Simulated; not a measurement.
# SiTe2 (P-3m1): scan of one input key

A script is to give a scan of one input key; the system is SiTe2 (P-3m1).

Program: the Python package of the program. Level of theory: DFT PBEsol, plane waves, PAW. These are calculated values, not measurements.

## Step 1: The structure

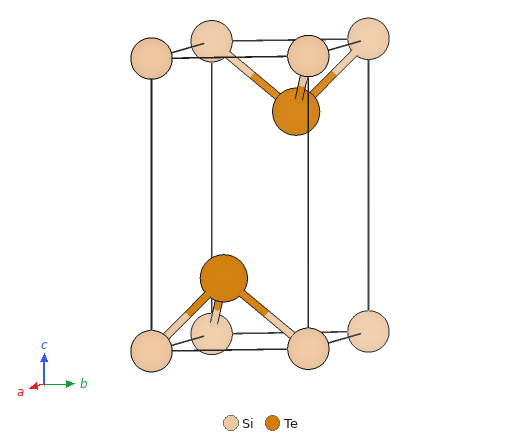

The starting structure, viewed slightly off an axis; silicon light orange, tellurium orange. Atoms on cell faces are repeated.

No structure file is read: the coordinates are typed or built in the script.

## Step 2: Script

edit_site2.py

```python
"""Editing single keys of the input for SiTe2."""

import dft as az


def main() -> None:
    lattice = az.Lattice.of(
        [3.80047, 0.0, 0.0],
        [-1.900235, 3.291304, 0.0],
        [0.0, 0.0, 7.079086],
    )
    sites = [
        ("Si", [0.0, 0.0, 0.0]),
        ("Te", [1 / 3, 2 / 3, 0.773408]),
        ("Te", [2 / 3, 1 / 3, 0.226592]),
    ]
    xtal = az.Crystal(lattice=lattice)
    for symbol, position in sites:
        xtal = xtal.atom(symbol, position)

    calculation = (
        xtal.calculation()
        .functional("pbesol")
        .occupations("fermi_dirac", width=0.05)
        .kpoints(7, 7, 4)
        .accuracy("medium")
        .band_table()
    )
    typed = calculation.input()
    rows = []
    for value in [1, 2, 3]:
        edited = typed.set(az.key.basis.xc_grid, value)
        report = az.Session.from_dict(edited).plan().execute().report
        rows.append((value, report["free_energy_ev"], report["n_iterations"], len(report["eigenvalues_ev"][0]) if "eigenvalues_ev" in report else 0))
    print("       xc grid            F eV      iterations    bands listed")
    for row in rows:
        print(f"{str(row[0]):>14s}  {row[1]:14.5f}  {row[2]:14d}  {row[3]:14d}")


if __name__ == "__main__":
    main()
```

## Step 3: The input behind the calls

The package turns the script's settings into the engine's input (first run):

```yaml
crystal:
  lattice:
    - [3.80047, 0.0, 0.0]
    - [-1.900235, 3.291304, 0.0]
    - [0.0, 0.0, 7.079086]
  atoms:
    - { symbol: Si, position: [0.0, 0.0, 0.0] }
    - { symbol: Te, position: [0.3333333333333333, 0.6666666666666666, 0.773408] }
    - { symbol: Te, position: [0.6666666666666666, 0.3333333333333333, 0.226592] }
accuracy: medium
kpoints:
  mp_grid:
    grid: [7, 7, 4]
hamiltonian:
  xc: pbesol
scf:
  occupations:
    method: fermi_dirac
    width: 0.05
output:
  eigenvalues: true
basis:
  xc_grid: 1
```

## Step 4: The run

Command:

```
> python edit_site2.py
```

Standard output:

```text
DeckWarning: basis.ecutwfc = 420 eV, auto-derived from the records' recommended cutoffs: set by Si (normal level)
       xc grid            F eV      iterations    bands listed
             1    -14424.47559               6              22
             2    -14424.47555               6              22
             3    -14424.47555               6              22
```

(Warnings from the package without file and line, repeats left out.)

Wall time 8.1 s (1 thread of Arm Neoverse V2, shared host); peak memory 0.43 GiB.

## Step 5: What changed from run to run

The engine's inputs for the other runs:

Run 2, against run 1:

```diff
@@ -23 +23 @@
-  xc_grid: 1
+  xc_grid: 2
```

Run 3, against run 1:

```diff
@@ -23 +23 @@
-  xc_grid: 1
+  xc_grid: 3
```

## Step 6: The runs side by side

The 3 runs, in the order started:

| run | basis.xc_grid | energy from run 3 (meV/atom) | SCF cycles | CPU time (s) |
| --- | --- | --- | --- | --- |
| 1 | 1 | -0.01 | 6 | 2.4 |
| 2 | 2 | 0.00 | 6 | 2.3 |
| 3 | 3 | 0.00 | 6 | 2.4 |

Energies are free energies F = E - TS of the smeared occupations. 

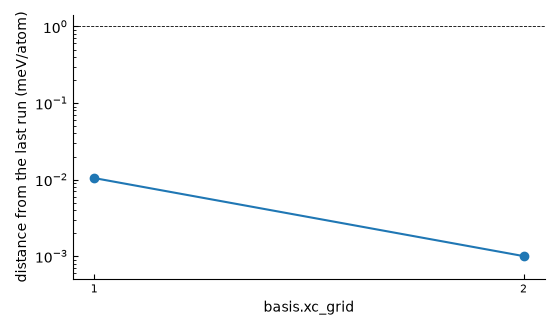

How far each run lies from the last one; the dashed line marks 1 meV/atom.

## Step 7: Outcome

| quantity | value |
| --- | --- |
| runs compared | 3 |
| last run but one, from the last | +0.00 meV/atom |
| within 5 meV/atom of the last run from | 1 |

From basis.xc_grid 1 on, the energy stays within 1 meV/atom of the last run. Notes:
- The mesh is modest for a metal, so energies can be off by several to tens of meV an atom and pressures by half a GPa or more; differences at equal mesh fare better.
- The structure comes from a database of computed cells and needn't be a stable or known phase.
